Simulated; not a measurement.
# WC: reflectivity from infrared to ultraviolet

Qusongite (WC) in the hexagonal space group P6̄m2, with a = 2.907 Å and c = 2.837 Å. The run used PBE, from independent transitions between the bands, on a mesh of 15 × 15 × 12 k-points. The carriers enter as a Drude term with a damping of 0.03 eV, which is set by hand. The field points across the optic axis.

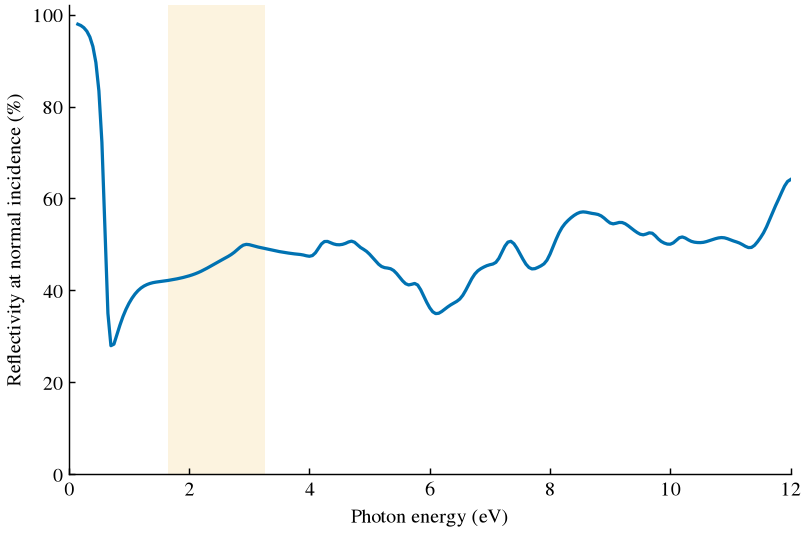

At 0.5 eV the metal reflects 83 % of the light. Within the visible range (shaded) the value runs between 42 and 50 %. Reflectivity falls under one half at 0.7 eV. The carriers alone would have a plasma energy of 3.3 eV; transitions between bands shape the curve as well.

Local fields are left out. Spin–orbit coupling, sizeable for W, isn't included.

Values given without a source come from calculations.

The run (SCF and optical response, PBE, WC, 2 atoms, k-mesh 12×12×10, cutoff 420 eV, dense mesh 15×15×12) took 17 s on 4 threads of Intel Xeon 6975P-C (Granite Rapids), shared host.
